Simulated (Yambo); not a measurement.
# MoS₂: absorption with the interaction of electron and hole

MoS₂, trigonal, space group R3m (No. 160); a = 3.160 Å and c = 18.450 Å. Yambo solved the Bethe–Salpeter equation on PBE bands, whose empty ones were raised by 0.48 eV, with 3 filled and 4 empty bands. The dashed curve leaves the interaction of electron and hole out. All lines were widened by a Gaussian of 0.48 eV.

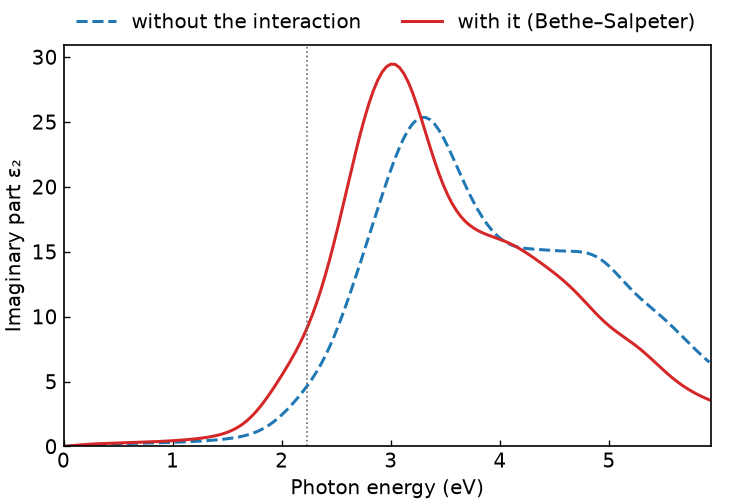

The dotted line marks the smallest vertical gap on the mesh, 2.24 eV. The run's lowest bright exciton lies at 2.06 eV, 0.18 eV below that gap: an electron and a hole bound to each other. The wide lines of the plot merge it with its neighbours. The interaction adds strength to the first part of the spectrum. The tallest peak lies at 3.0 eV with the interaction and at 3.3 eV without.

On a mesh of 12 × 12 × 12 k-points a binding energy isn't settled, but the trend is clear. All energies rest on the gap that was put in, which can be off by over 1 eV. Only the bands nearest the gap take part, so both curves lack strength, most of all at high energy. Spin–orbit coupling isn't included.

Unless a measurement is named, the values are calculated.

Cost of the run (Yambo, BSE, from stored screening, PBE, MoS2, 3 atoms, k-mesh 12×12×12, cutoff 72 Ry, 4 empty bands): 18 min of wall time on 4 MPI ranks of Arm Neoverse V1, shared host. The earlier runs whose files it reads are not counted.
